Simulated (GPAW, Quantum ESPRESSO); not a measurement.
**Near-edge structure at the F K edge of CaF2 (Fluorite, Fm-3m)**

Do two independent programs agree on the F K edge of CaF2 (Fluorite, Fm-3m)? The same cell and functional are run with XSpectra and with GPAW.

Method: core-hole supercells, plane-wave PAW PBE (first program; GPAW 26.7.0 follows as the second), in Quantum ESPRESSO 7.5.

**1. Set-up**

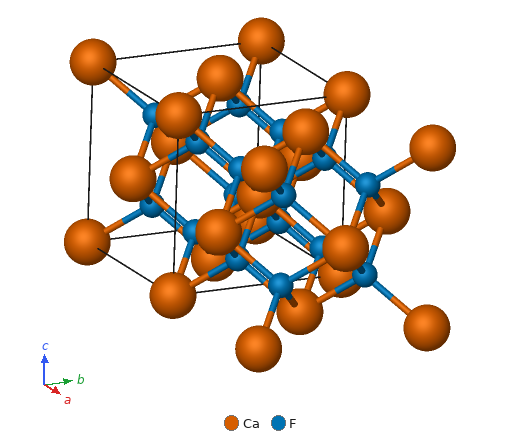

The starting structure, seen slightly off an axis (calcium orange, fluorine blue). 2×1×1 cells are drawn. This picture shows the conventional cell, with its axes. Some periodic images of atoms are drawn too.

**2. The field without a hole (Quantum ESPRESSO)**

The ground state comes first: it tells whether the system has a gap, which decides how the excited electron is treated.

scf.in reads:

```
&control
   calculation='scf', prefix='x', pseudo_dir='../pp', outdir='tmp', tprnfor=.true.
/
&system
   ibrav=0, nat=3, ntyp=3, nbnd=16
   ecutwfc=57, ecutrho=360
   occupations='smearing', smearing='mv', degauss=0.015
/
&electrons
   conv_thr=3.0e-08, electron_maxstep=120
   mixing_beta=0.5
/
ATOMIC_SPECIES
Ca 1.0 Ca.pbe-spn-kjpaw.UPF
F3 1.0 F.pbe-n-kjpaw.UPF
F 1.0 F.pbe-n-kjpaw.UPF
CELL_PARAMETERS angstrom
  0.00000000 2.73100000 2.73100000
  2.73100000 0.00000000 2.73100000
  2.73100000 2.73100000 0.00000000
ATOMIC_POSITIONS crystal
Ca   0.00000000 0.00000000 0.00000000
F3   0.75000000 0.75000000 0.75000000
F    0.25000000 0.25000000 0.25000000
K_POINTS automatic
8 8 8 0 0 0
```

Ca.pbe-spn-kjpaw.ld1.in reads:

```
&input
   title='Ca', zed=20., rel=1, iswitch=3, dft='PBE',
   config='[Ar] 4s2 4p0 3d-1'
/
&inputp
   file_pseudopw='Ca.pbe-spn-kjpaw.UPF', author='',
   lpaw=.true.,
   pseudotype=3,
   lloc=-1,
   rcloc=1.5,
   which_augfun='PSQ',
   rmatch_augfun_nc=.true.,
   nlcc=.true.,
   new_core_ps=.true.,
   rcore=1.0,
   tm=.true.,
   lgipaw_reconstruction=.true., use_paw_as_gipaw=.true.
/
6
3S  1  0  2.00  0.00  1.20  1.30  0.0
4S  2  0  2.00  0.00  1.20  1.30  0.0
3P  2  1  6.00  0.00  1.40  1.60  0.0
4P  3  1  0.00  0.00  1.40  1.60  0.0
3D  3  2  0.00  0.05  1.20  1.70  0.0
3D  3  2  0.00  1.00  1.20  1.70  0.0
```

F.pbe-n-kjpaw.ld1.in reads:

```
&input
   title='F', zed=9., rel=1, iswitch=3, dft='PBE',
   config='[He] 2s2 2p5'
/
&inputp
   file_pseudopw='F.pbe-n-kjpaw.UPF', author='',
   lpaw=.true.,
   pseudotype=3,
   lloc=-1,
   rcloc=0.9,
   which_augfun='PSQ',
   rmatch_augfun_nc=.true.,
   nlcc=.true.,
   new_core_ps=.true.,
   rcore=0.7,
   tm=.true.,
   lgipaw_reconstruction=.true., use_paw_as_gipaw=.true.
/
4
2S  1  0  2.00  0.00  1.00  1.30  0.0
2S  1  0  0.00  0.40  1.00  1.30  0.0
2P  2  1  5.00  0.00  0.90  1.40  0.0
2P  2  1  0.00  0.15  0.90  1.40  0.0
```

Started as:

```bash
OMP_NUM_THREADS=1 mpirun --oversubscribe --bind-to none -np 4 pw.x -nk 4 -in scf.in > scf.out
```

Log:

```text
     [... banner and references ...]
using ibrav=0 with symmetry is DISCOURAGED, use correct ibrav instead

     G-vector sticks info
     --------------------

     Using Slab Decomposition

     bravais-lattice index     =            0
     lattice parameter (alat)  =       7.2985  a.u.
     unit-cell volume          =     274.9107 (a.u.)^3
     number of atoms/cell      =            3
     number of atomic types    =            3
     number of electrons       =        24.00
     number of Kohn-Sham states=           16
     kinetic-energy cutoff     =      57.0000  Ry
     charge density cutoff     =     360.0000  Ry
     scf convergence threshold =      3.0E-08
     mixing beta               =       0.5000
     number of iterations used =            8  plain     mixing
     Exchange-correlation= SLA  PW   PBX  PBC
                           (   1   4   3   4   0   0   0)

     celldm(1)=   7.298533  celldm(2)=   0.000000  celldm(3)=   0.000000
     celldm(4)=   0.000000  celldm(5)=   0.000000  celldm(6)=   0.000000

     crystal axes: (cart. coord. in units of alat)
               a(1) = (   0.000000   0.707107   0.707107 )
               a(2) = (   0.707107   0.000000   0.707107 )
               a(3) = (   0.707107   0.707107   0.000000 )

     reciprocal axes: (cart. coord. in units 2 pi/alat)
               b(1) = ( -0.707107  0.707107  0.707107 )
               b(2) = (  0.707107 -0.707107  0.707107 )
               b(3) = (  0.707107  0.707107 -0.707107 )

     PseudoPot. #1 for Ca:     Pseudo is Projector augmented-wave + core cor, Zval = 10.0

     ../pp/F.pbe-n-kjpaw.UPF
     Pseudo is Projector augmented-wave + core cor, Zval =  7.0
     Shape of augmentation charge: PSQ
     Using radial grid of 1105 points,  4 beta functions with:
                l(1) =   0
                l(2) =   0
                l(3) =   1
                l(4) =   1
     Q(r) pseudized with 0 coefficients

     ../pp/F.pbe-n-kjpaw.UPF
     Pseudo is Projector augmented-wave + core cor, Zval =  7.0
     Shape of augmentation charge: PSQ
     Using radial grid of 1105 points,  4 beta functions with:
                l(1) =   0
                l(2) =   0
                l(3) =   1
                l(4) =   1
     Q(r) pseudized with 0 coefficients

     atomic species   valence    mass     pseudopotential
     Ca               10.00     1.00000     Ca( 1.00)
     F3                7.00     1.00000     F ( 1.00)
     F                 7.00     1.00000     F ( 1.00)

     24 Sym. Ops. (no inversion) found

   Cartesian axes

     site n.     atom                  positions (alat units)
         1        Ca     tau(   1) = (   0.0000000   0.0000000   0.0000000  )
         2        F3     tau(   2) = (   1.0606602   1.0606602   1.0606602  )
         3        F      tau(   3) = (   0.3535534   0.3535534   0.3535534  )

     number of k points=    29  Marzari-Vanderbilt smearing, width (Ry)=  0.0150
                       cart. coord. in units 2pi/alat
        k(    1) = (   0.0000000   0.0000000   0.0000000), wk =   0.0039062
        k(    2) = (   0.0883883   0.0883883  -0.0883883), wk =   0.0312500
        k(    3) = (   0.1767767   0.1767767  -0.1767767), wk =   0.0312500
        k(    4) = (   0.2651650   0.2651650  -0.2651650), wk =   0.0312500
        k(    5) = (  -0.3535534  -0.3535534   0.3535534), wk =   0.0156250
[...]
k(   27) = (   0.0000000  -0.3535534   0.5303301), wk =   0.0937500
        k(   28) = (  -0.7071068   0.1767767  -0.0000000), wk =   0.0468750
        k(   29) = (  -0.7071068   0.3535534   0.0000000), wk =   0.0234375

     Dense  grid:    31775 G-vectors     FFT dimensions: (  45,  45,  45)

     Smooth grid:    16049 G-vectors     FFT dimensions: (  36,  36,  36)

     Initial potential from superposition of free atoms

     starting charge      23.9951, renormalised to      24.0000
[...]
ethr =  8.55E-10,  avg # of iterations =  6.5

     total energy              =    -252.80305044 Ry
     estimated scf accuracy    <       0.00000061 Ry

     iteration # 10     ecut=    57.00 Ry     beta= 0.50
     Davidson diagonalization with overlap
     ethr =  8.55E-10,  avg # of iterations =  3.0

     total energy              =    -252.80305050 Ry
     estimated scf accuracy    <       0.00000004 Ry

     iteration # 11     ecut=    57.00 Ry     beta= 0.50
     Davidson diagonalization with overlap
     ethr =  1.61E-10,  avg # of iterations =  5.4

     End of self-consistent calculation

          k = 0.0000 0.0000 0.0000 (  1989 PWs)   bands (ev):

   -32.6607 -16.5491 -15.7798 -13.5966 -13.5966 -13.5966   1.2766   1.2766
     1.2766   3.1249   3.1249   3.1249  10.6702  12.5519  12.5519  14.6060

          k = 0.0884 0.0884-0.0884 (  1995 PWs)   bands (ev):

   -32.6559 -16.5889 -15.8193 -13.6027 -13.6027 -13.5281   1.3463   1.3463
     1.4028   2.9454   3.0540   3.0540  11.0699  12.5843  12.5843  14.4594

          k = 0.1768 0.1768-0.1768 (  1997 PWs)   bands (ev):

   -32.6442 -16.6564 -15.9467 -13.6174 -13.6174 -13.3557   1.5303   1.5303
[...]
k = 0.2652 0.2652-0.2652 (  2006 PWs)   bands (ev):

[...]
k =-0.3536-0.3536 0.3536 (  2006 PWs)   bands (ev):

[...]
k = 0.1768 0.0000 0.0000 (  2005 PWs)   bands (ev):

[...]
k = 0.2652 0.0884-0.0884 (  1992 PWs)   bands (ev):

[...]
k = 0.3536 0.1768-0.1768 (  1992 PWs)   bands (ev):

[...]
k =-0.2652-0.4419 0.4419 (  1993 PWs)   bands (ev):

[...]
k =-0.1768-0.3536 0.3536 (  1998 PWs)   bands (ev):

[...]
k =-0.0884-0.2652 0.2652 (  1992 PWs)   bands (ev):

[...]
k = 0.0000-0.1768 0.1768 (  1985 PWs)   bands (ev):

[...]
k = 0.3536 0.0000 0.0000 (  1996 PWs)   bands (ev):

[...]
k = 0.4419 0.0884-0.0884 (  2001 PWs)   bands (ev):

[...]
k =-0.1768-0.5303 0.5303 (  2002 PWs)   bands (ev):

[...]
k = 0.0000-0.3536 0.3536 (  2005 PWs)   bands (ev):

[...]
k = 0.5303-0.0000 0.0000 (  2004 PWs)   bands (ev):

[...]
k = 0.0000-0.5303 0.5303 (  2003 PWs)   bands (ev):

[...]
k =-0.7071 0.0000 0.0000 (  2012 PWs)   bands (ev):

[...]
k = 0.3536 0.1768 0.0000 (  2000 PWs)   bands (ev):

[...]
k =-0.1768-0.3536 0.5303 (  1994 PWs)   bands (ev):

[...]
k =-0.1768-0.5303 0.7071 (  1996 PWs)   bands (ev):

[...]
k =-0.0884-0.4419 0.6187 (  1996 PWs)   bands (ev):

[...]
k = 0.0000-0.3536 0.5303 (  2004 PWs)   bands (ev):

[...]
k =-0.7071 0.1768-0.0000 (  2004 PWs)   bands (ev):

[...]
1.9042   2.8118   3.0546   3.3425  11.6502  12.9987  13.3157  13.8480

          k =-0.7071 0.3536 0.0000 (  1984 PWs)   bands (ev):

   -32.6166 -16.5343 -16.5343 -13.7023 -13.2616 -13.2616   1.1297   1.2525
     2.3400   2.3400   3.1031   3.2909  11.8295  13.1290  13.3148  13.3148

     the Fermi energy is     7.0190 ev

!    total energy              =    -252.80305051 Ry
     total all-electron energy =     -1760.899510 Ry
     estimated scf accuracy    <       0.00000003 Ry
     smearing contrib. (-TS)   =       0.00000000 Ry
     internal energy E=F+TS    =    -252.80305051 Ry

     The total energy is F=E-TS. E is the sum of the following terms:
     one-electron contribution =     -65.10381404 Ry
     hartree contribution      =      46.27189498 Ry
     xc contribution           =     -31.57401987 Ry
     ewald contribution        =    -120.05197736 Ry
     one-center paw contrib.   =     -82.34513422 Ry

     convergence has been achieved in  11 iterations

     Forces acting on atoms (cartesian axes, Ry/au):

     atom    1 type  1   force =    -0.00000000    0.00000000   -0.00000000
     atom    2 type  2   force =     0.00000000    0.00000000    0.00000000
     atom    3 type  3   force =     0.00000000   -0.00000000   -0.00000000

     Total force =     0.000000     Total SCF correction =     0.000000

     XML data file, charge density, pseudopotentials, collected wavefunctions

=------------------------------------------------------------------------------=
   JOB DONE.
=------------------------------------------------------------------------------=
```

Wall time 8.1 s (4 MPI ranks of Arm Neoverse V2, shared host); peak memory 0.09 GiB; 32 s of CPU time.

Absorbing atoms carry a label of their own (element plus a letter or digit), as the spectrum program needs them as separate species.

The mesh shows a gap of 7.29 eV, so the hole is first treated in a charged cell, without the excited electron.

**3. Spectrum without a core hole, F atom 2 (Quantum ESPRESSO)**

This cheap baseline ignores the attraction of the hole: it shows the absorber's empty states as they are in the ground state.

The absorber has 4 Ca at 2.37 Å (tetrahedral, site symmetry -43m).

xspectra.in reads:

```
&input_xspectra
   calculation='xanes_dipole', edge='K'
   prefix='x', outdir='tmp', xiabs=2, xe0=7.0258
   xonly_plot=.false., x_save_file='xanes.sav'
   xniter=3000, xcheck_conv=20, xerror=0.005
   xcoordcrys=.false., xepsilon(1)=1, xepsilon(2)=0, xepsilon(3)=0
/
&plot
   xnepoint=413, xemin=-10, xemax=45, terminator=.true., cut_occ_states=.true.
   xgamma=0.4
/
&pseudos
   filecore='../F.wfc'
/
&cut_occ
   cut_desmooth=0.1, cut_stepl=0.05, cut_stepu=0.05, cut_ierror=1e-5
/
7 7 7 0 0 0
```

Started as:

```bash
OMP_NUM_THREADS=1 mpirun --oversubscribe --bind-to none -np 4 xspectra.x -nk 4 -in xspectra.in > xspectra.out
```

Log:

```text
     [... banner and references ...]
Reading input_file

     calculation: xanes_dipole

     xepsilon  [cartesian coordinates]:   1.000000   0.000000   0.000000

     xonly_plot: FALSE
        => complete calculation: Lanczos + spectrum plot

     filecore (core-wavefunction file): ../F.wfc

     main plot parameters:
        cut_occ_states: TRUE
        gamma_mode:  constant
        -> using xgamma [eV]:  0.40
        xemin [eV]: -10.00
        xemax [eV]:  45.00
        xnepoint:  413
        xe0 [eV]:   7.025800 (energy zero read in input file)

[...]
Results of STEP 1 successfully written in x_save_file
     x_save_file name:
     ->  xanes.sav
     x_save_file version:  2

     ... End STEP 1 ...

     ... Begin STEP 2 ...

     The spectrum is calculated using the following parameters:
        xe0 [eV]:    7.0258
        the occupied states are elimintate from the spectrum
        xemin [eV]: -10.00
        xemax [eV]:  45.00
        xnepoint:  413
        constant broadening parameter [eV]:    0.400
        Core level energy [eV]:  -696.7
         (from electron binding energy of neutral atoms in X-ray data booklet)

     Cross-section successfully written in xanes.dat

     ... End STEP 2 ...

                                END JOB XSpectra
```

Run time: 25 s. Hardware: 4 MPI ranks; peak memory 0.08 GiB; 1.7 min of CPU time.

The F K spectrum, F atom 2, no core hole (energy from the lowest empty level; intensity scaled to a mean of 1 over the first 20 eV; the points at xe0, where the cut of filled states can leave a spike, are interpolated):

```
E (eV)  intensity
  -2.0       0.05
  -0.5       0.12
   1.0       0.95
   2.5       1.03
   4.0       1.86
   5.5       0.64
   7.0       1.03
   8.5       1.03
  10.0       1.44
  11.5       0.97
  13.0       0.64
  14.5       0.86
  16.0       0.82
  17.5       1.06
  19.0       0.77
  20.5       0.58
  22.0       0.31
  23.5       0.35
  25.0       0.46
  26.5       0.59
  28.0       0.95
  29.5       1.16
  31.0       0.72
```

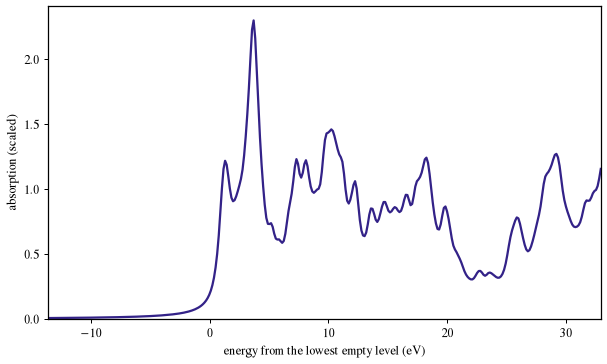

The F K edge, F atom 2, no core hole: main maxima at 3.7, 10.3 and 18.3 eV.

Main maxima below 24 eV (height): 1.3 eV (1.22), 3.7 eV (2.30), 7.3 eV (1.23), 8.1 eV (1.22), 10.3 eV (1.46) and 18.3 eV (1.24). A K edge sees empty p states on the absorber.

**4. Another broadening**

The final state's lifetime shortens with energy, so measured features broaden above the edge; the saved Lanczos coefficients are redrawn with a width that grows.

xspectra_plot.in reads:

```
&input_xspectra
   calculation='xanes_dipole', edge='K'
   prefix='x', outdir='tmp', xiabs=2, xe0=7.0258
   xonly_plot=.true., x_save_file='xanes.sav'
   xniter=3000, xcheck_conv=20, xerror=0.005
   xcoordcrys=.false., xepsilon(1)=1, xepsilon(2)=0, xepsilon(3)=0
/
&plot
   xnepoint=413, xemin=-10, xemax=45, terminator=.true., cut_occ_states=.true.
   gamma_mode='variable', gamma_energy(1)=4, gamma_energy(2)=25, gamma_value(1)=0.3, gamma_value(2)=2.5
/
&pseudos
   filecore='../F.wfc'
/
&cut_occ
   cut_desmooth=0.1, cut_stepl=0.05, cut_stepu=0.05, cut_ierror=1e-5
/
7 7 7 0 0 0
```

Started as:

```bash
OMP_NUM_THREADS=1 xspectra.x -in xspectra_plot.in > xspectra_plot.out
```

Log:

```text
     [... banner and references ...]
Reading input_file
     -------------------------------------------------------------------------

     calculation: xanes_dipole

     xonly_plot: TRUE
        => only the spectrum plot

     main plot parameters:
        cut_occ_states: TRUE
        gamma_mode:  variable
        -> first, constant up to point ( 4.00, 0.30) [eV]
        -> then, linear up to point (25.00, 2.50) [eV]
        -> finally, constant up to xemax
        xemin [eV]: -10.00
        xemax [eV]:  45.00
        xnepoint:  413
[...]
xemin [eV]: -10.00
        xemax [eV]:  45.00
        xnepoint:  413
        energy-dependent broadening parameter:
         -> first, constant up to point ( 4.00, 0.30) [eV]
         -> then, linear up to point (25.00, 2.50) [eV]
         -> finally, constant up to xemax
        Core level energy [eV]:  -696.7
         (from electron binding energy of neutral atoms in X-ray data booklet)

     Cross-section successfully written in xanes.dat

     -------------------------------------------------------------------------
                                END JOB XSpectra
     -------------------------------------------------------------------------
[key lines of the parts left out:]
Fermi level [eV]:   3.3813
```

Run time: 3.3 s. Hardware: 1 MPI rank; peak memory 0.05 GiB.

With a Lorentzian half width 0.3 eV up to 4 eV, rising linearly to 2.5 eV at 25 eV (counted from xe0, 3.6 eV below the zero used here), the maxima are 1.3 eV (1.30), 3.6 eV (1.88) and 10.1 eV (1.19).

**5. Reference energy of the supercell (Quantum ESPRESSO)**

The photon energy needs a difference of total energies, so the cell and mesh of the coming hole run are first run without a hole.

scf.in reads:

```
&control
   calculation='scf', prefix='x', pseudo_dir='../pp', outdir='tmp', tprnfor=.true.
/
&system
   ibrav=0, nat=12, ntyp=2, nbnd=52
   ecutwfc=57, ecutrho=360
   occupations='fixed'
/
&electrons
   conv_thr=1.2e-07, electron_maxstep=120
   mixing_beta=0.5
/
ATOMIC_SPECIES
Ca 1.0 Ca.pbe-spn-kjpaw.UPF
F 1.0 F.pbe-n-kjpaw.UPF
CELL_PARAMETERS angstrom
  0.00000000 -5.46200000 0.00000000
  -5.46200000 0.00000000 0.00000000
  0.00000000 0.00000000 -5.46200000
ATOMIC_POSITIONS crystal
Ca   0.00000000 0.00000000 0.00000000
Ca   0.50000000 0.00000000 0.50000000
Ca   0.00000000 0.50000000 0.50000000
Ca   0.50000000 0.50000000 0.00000000
F    0.25000000 0.25000000 0.25000000
F    0.75000000 0.25000000 0.75000000
F    0.25000000 0.75000000 0.75000000
F    0.75000000 0.75000000 0.25000000
F    0.75000000 0.75000000 0.75000000
F    0.25000000 0.75000000 0.25000000
F    0.75000000 0.25000000 0.25000000
F    0.25000000 0.25000000 0.75000000
K_POINTS automatic
4 4 4 0 0 0
```

Started as:

```bash
OMP_NUM_THREADS=1 mpirun --oversubscribe --bind-to none -np 4 pw.x -nk 4 -in scf.in > scf.out
```

Log:

```text
     [... banner and references ...]
[banner, memory and clock lines left out]
Found identity + ( -0.5000  0.0000 -0.5000) symmetry
     This is a supercell, fractional translations are disabled
     using ibrav=0 with symmetry is DISCOURAGED, use correct ibrav instead

     G-vector sticks info

     bravais-lattice index     =            0
     lattice parameter (alat)  =      10.3217  a.u.
     unit-cell volume          =    1099.6429 (a.u.)^3
     number of atoms/cell      =           12
[...]
atom    2 type  1   force =    -0.00000000   -0.00000000   -0.00000000
     atom    3 type  1   force =    -0.00000000   -0.00000000   -0.00000000
[...]
atom   11 type  2   force =     0.00000014   -0.00000014    0.00000014
     atom   12 type  2   force =     0.00000014    0.00000014   -0.00000014

     Total force =     0.000001     Total SCF correction =     0.000012
     SCF correction compared to forces is large: reduce conv_thr to get better values

     XML data file, charge density, pseudopotentials, collected wavefunctions
[key lines of the parts left out:]
!    total energy              =   -1011.21220273 Ry
convergence has been achieved in  15 iterations
```

Run time: 52 s. Hardware: 4 MPI ranks; peak memory 0.26 GiB.

Reference energy: -95833.033 eV with the cores included.

(Continued in part 2 of 4.)

[Banner, clock and machine lines of the logs are left out without a mark of their own.]

[Logs are printed without paths, hosts, clocks, repeated set-up lines and the standing remarks that a program may print on its own settings, such as how far it seeks lower states.]

[Hosts, paths, dates, database ids (printed as entryN), source tags and the programs' standing remarks are cut or masked in the printed files.]

[Lists of maxima count a maximum above −3 eV only where it reaches 4 % of the highest in the window and stands out from its surroundings by 2 % of it (1.5 % where it reaches 55 %); shoulders and weaker maxima are passed over, and of the rest the first, up to two pre-edge ones and the few strongest are named.]
